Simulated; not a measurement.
Single-point calculation, with input and output: C₄Mg (charge +1)

C₄Mg, charge +1, multiplicity 2, computed with UHF/6-31G.

The geometry comes from this level: PBE0-D4/def2-SVP.

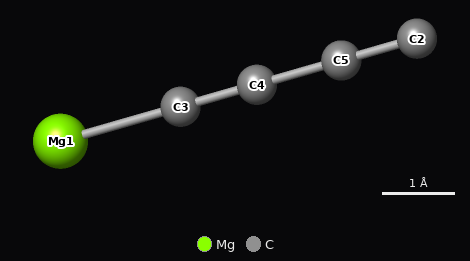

The structure as given in the input (ball-and-stick view, seen at a tilt; atoms are numbered from 1 in the order of the input). Sticks mark near contacts. Bond lengths as drawn: C–C 1.22 to 1.36 Å and C–Mg 1.94 Å.

Summary

```json
{"quantity": "outcome", "value": "converged"}
{"quantity": "total energy", "value": "−9538.2811 eV"}
{"quantity": "⟨S²⟩", "value": "1.274"}
{"quantity": "SCF solution under orbital rotations", "value": "stable"}
{"quantity": "HOMO (either spin)", "value": "−13.18 eV"}
{"quantity": "LUMO (either spin)", "value": "−6.97 eV"}
{"quantity": "hardware", "value": "4 threads of Arm Neoverse V1, 23 GiB of memory available, shared host"}
{"quantity": "wall time", "value": "1.5 s (CPU time 5.2 s)"}
{"quantity": "peak memory", "value": "0.13 GiB"}
```

⟨S²⟩ is 1.27 against 0.75 for a pure state: the solution is spin-contaminated.

The input
```yaml
crystal:
  periodic: [false, false, false]
  atoms:
    - {symbol: Mg, position_ang: [-3.073774, -0.188906, 0.100044]}
    - {symbol: C, position_ang: [2.670077, 0.164361, -0.085505]}
    - {symbol: C, position_ang: [-1.139139, -0.070194, 0.036168]}
    - {symbol: C, position_ang: [0.091252, 0.005508, -0.003500]}
    - {symbol: C, position_ang: [1.451584, 0.089231, -0.047206]}
basis:
  gaussian: {orbitals: 6-31G}
total_charge: 1
magnetization: {spin_polarized: true, initial_magnetization: 1}
hamiltonian: {xc: hf}
scf: {omitted_lower_state_checks: [starts]}
output: {orbitals: {seedname: orbitals}}
```

Launched with:
```bash
dft run in.yaml --threads 4 --pin off --events-out ev --progress --plain --max-ram 3916MiB
```

Output
```
Functional definition: HF
  name "HF"
  cite "Fock, Z. Phys. 61, 126 (1930) doi:10.1007/BF01340294"
  parent pbe
  exchange = exact_x
  correlation = 0
these checks for a lower state are left out or cut short: starts
639 factors; integrals over basis functions are off by at most 1.9e-4 eV
mean field evaluation 1: about -9533.6048 eV, gradient 2.2e1 eV
mean field evaluation 2: about -9533.6343 eV, gradient 2.2e1 eV
mean field evaluation 4: about -9537.7923 eV, gradient 4.4e0 eV
mean field evaluation 8: about -9538.1617 eV, gradient 5.0e-1 eV
mean field evaluation 16: about -9538.2247 eV, gradient 1.9e-1 eV
mean field evaluation 32: about -9538.2298 eV, gradient 2.1e-4 eV
mean field evaluation 64: about -9538.2811 eV, gradient 8.1e-4 eV
mean field -9538.28107529 eV, -350.5253642379 hartree, gradient 7.9e-6 eV, S^2 1.274124; 0 other end points of the search recorded, 0 dependent functions left out
reference -9538.28107529 eV, -350.5253642379 hartree; 18, 17 occupied and 31, 32 virtual orbitals, 639 factors
Total energy: -9538.28107529 eV, -350.5253642379 hartree
Checks for a lower state left out: starts
```

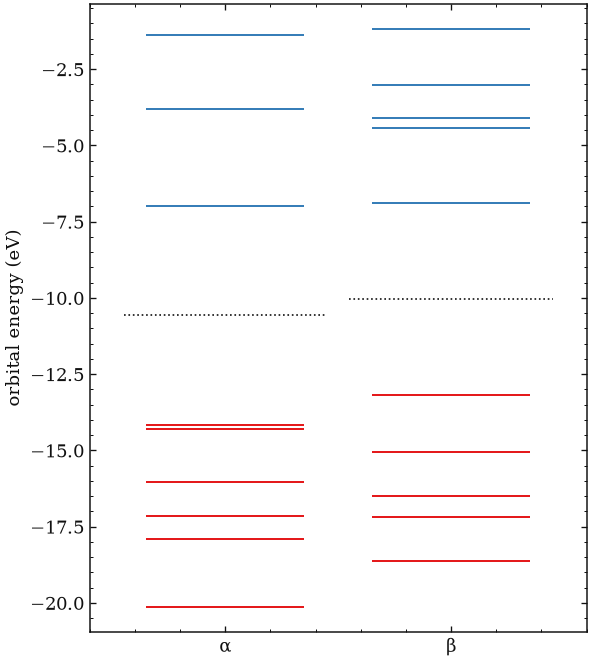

Orbital energies near the frontier for α and β spins; the dotted line parts filled from empty levels, and levels within 0.02 eV of each other stand side by side. α: highest filled −14.17 eV, lowest empty −6.97 eV, 7.20 eV apart; β: highest filled −13.18 eV, lowest empty −6.89 eV, 6.29 eV apart.
